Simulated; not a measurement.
# BP+ (quartet): inputs that go wrong at distance B1–P2 = 4.064 Å

3 inputs are run for BP+ (quartet) as typed; the log has to tell whether the result can be used and what must change.

Method: the settings change from run to run; program: unnamed code, Gaussian basis.

15 further runs of the same task are left out: 9 that didn't finish, 6 set aside as unsound or not needed. Runs told in other sessions of the task aren't counted.

## (1) The system

The geometry derives from a PBE0/def2-TZVP stationary point (not a proven minimum). One bond is set to the value named and the two fragments are kept rigid.

2 atoms, charge 1, spin multiplicity 4.

Atoms are counted from 1 here; the program's logs count them from 0.

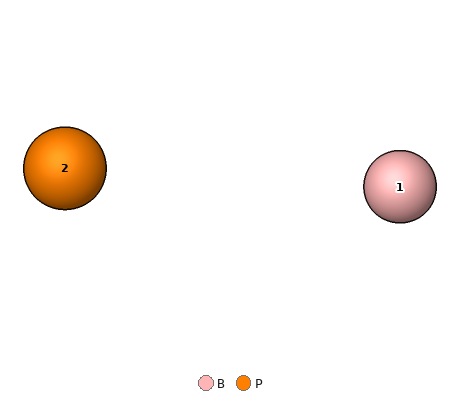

The geometry (boron pink, phosphorus orange); atoms are numbered from 1 in the order of the file.

## (2) Input 1

The input, in.yaml:

```yaml
crystal:
  periodic: [false, false, false]
  atoms:
    - {symbol: B, position_ang: [0.000000, 0.000000, 0.000000]}
    - {symbol: P, position_ang: [0.000000, 0.000000, 4.064000]}
basis:
  gaussian: {orbitals: cc-pVDZ}
total_charge: 1
magnetization: {spin_polarized: false, initial_magnetization: 3}
correlation: {method: fic_mrcisd_q, electrons: valence, active_space: {window: {electrons: 6, orbitals: 5}}}
scf: {lower_state_search: off}
```

Launch:

```console
dft run in.yaml --threads 1 --pin off --events-out ev --progress --plain --max-ram 2393MiB
```

Log:

```text
Functional definition: HF
  name "HF"
  cite "Fock, Z. Phys. 61, 126 (1930) doi:10.1007/BF01340294"
  parent pbe
  exchange = exact_x
  correlation = 0
these checks for a lower state are left out or cut short: stability, starts, cluster_reference, orbital_swaps, neighbouring_geometries, increment
325 factors; integrals over basis functions are off by at most 3.1e-4 eV
mean field evaluation 1: about -9930.4117 eV, gradient 7.4e0 eV
mean field evaluation 2: about -9930.4267 eV, gradient 7.4e0 eV
mean field evaluation 4: about -9930.6001 eV, gradient 4.6e0 eV
mean field evaluation 8: about -9930.7318 eV, gradient 6.1e-1 eV
mean field evaluation 16: about -9930.7401 eV, gradient 5.9e-4 eV
mean field -9930.74006340 eV, -364.9479660326 hartree, gradient 3.1e-6 eV, S^2 3.750000; 0 other end points of the search recorded, 0 dependent functions left out
reference -9930.74006340 eV, -364.9479660326 hartree; 11, 8 occupied and 21, 24 virtual orbitals, 325 factors
Error: 6 electrons in 5 orbitals form no window around the highest filled level of the reference
```

It took 0.18 s on 1 thread of Intel Xeon at 2.80GHz, shared host.

What is wrong: The run stopped with an error. The active window can't be built from these electrons and orbitals. Cure: choose counts that fit the spin, the electrons and the basis.

## (3) Input 2

The input, in.yaml:

```yaml
crystal:
  periodic: [false, false, false]
  atoms:
    - {symbol: B, position_ang: [0.000000, 0.000000, 0.000000]}
    - {symbol: P, position_ang: [0.000000, 0.000000, 4.064000]}
basis:
  gaussian: {orbitals: cc-pVDZ}
total_charge: 1
magnetization: {spin_polarized: false, initial_magnetization: 3}
correlation: {active_space: {ras: {orbitals: [2, 3, 21], electrons: 8, max_holes: 2, max_particles: 2}, fixed_orbitals: true}}
scf: {lower_state_search: off}
output: {forces: true}
```

Launched as before.

Log:

```text
Functional definition: HF
  name "HF"
  cite "Fock, Z. Phys. 61, 126 (1930) doi:10.1007/BF01340294"
  parent pbe
  exchange = exact_x
  correlation = 0
these checks for a lower state are left out or cut short: starts, cluster_reference, orbital_swaps, neighbouring_geometries, increment
325 factors; integrals over basis functions are off by at most 3.1e-4 eV
mean field evaluation 1: about -9930.4117 eV, gradient 7.4e0 eV
mean field evaluation 2: about -9930.4267 eV, gradient 7.4e0 eV
mean field evaluation 4: about -9930.6001 eV, gradient 4.6e0 eV
mean field evaluation 8: about -9930.7318 eV, gradient 6.1e-1 eV
mean field evaluation 16: about -9930.7401 eV, gradient 5.9e-4 eV
mean field -9930.74006340 eV, -364.9479660326 hartree, gradient 3.1e-6 eV, S^2 3.750000; 0 other end points of the search recorded, 0 dependent functions left out
reference -9930.74006340 eV, -364.9479660326 hartree; 11, 8 occupied and 21, 24 virtual orbitals, 325 factors
Error: 8 electrons in 26 orbitals form no window around the highest filled level of the reference
```

It took 0.18 s on 1 thread of Intel Xeon at 2.80GHz, shared host.

**Diagnosis.** The run stopped with an error. The electron count of the restricted space is wrong. To mend it, count the correlated electrons again.

## (4) Input 3

The input, in.yaml:

```yaml
crystal:
  periodic: [false, false, false]
  atoms:
    - {symbol: B, position_ang: [0.000000, 0.000000, 0.000000]}
    - {symbol: P, position_ang: [0.000000, 0.000000, 4.064000]}
basis:
  gaussian: {orbitals: "6-31G*"}
total_charge: 1
magnetization: {spin_polarized: false, initial_magnetization: 3}
correlation: {active_space: {ras: {orbitals: [2, 3, 23], electrons: 7, max_holes: 2, max_particles: 2}, fixed_orbitals: true}}
multiplicity: 3
```

The command is unchanged.

Log:

```text
Error: YAML parse error: error: line 11 column 1: unknown field `multiplicity`, expected one of crystal, accuracy, basis, kpoints, hamiltonian, magnetization, projection, total_charge, correlation, batch, efield, external_charges, scf, relax, neb, saddle, md, ramp, phonons, dielectric, real_time, elastic, magnetic_configurations, gw, evaluate, workflow, output, checkpoint, execution
  --> <input>:11:1
   |
 9 | magnetization: {spin_polarized: false, initial_magnetization: 3}
10 | correlation: {active_space: {ras: {orbitals: [2, 3, 23], electron…
11 | multiplicity: 3
   | ^ unknown field `multiplicity`, expected one of crystal, accuracy, basis, kpoints, hamiltonian, magnetization, projection, total_charge, correlation, batch, efield, external_charges, scf, relax, neb, saddle, md, ramp, phonons, dielectric, real_time, elastic, magnetic_configurations, gw, evaluate, workflow, output, checkpoint, execution
```

Wall time 0.03 s (1 thread of Intel Xeon at 2.80GHz, shared host).

What is wrong: The run was refused. The input holds a key that the program doesn't read here. To mend it, remove it or spell it as the reference does.

## (5) Summary

```tsv
input	level	ended	cause	time
1	MRCISD+Q(6,5)/cc-pVDZ	stopped by an error	the active window can't be built from these electrons and orbitals	0.18 s
2	CISD/cc-pVDZ	stopped by an error	the electron count of the restricted space is wrong	0.18 s
3	CISD/6-31G*	refused	the input holds a key that the program doesn't read here	0.03 s
```

2 stopped by an error, 1 refused.
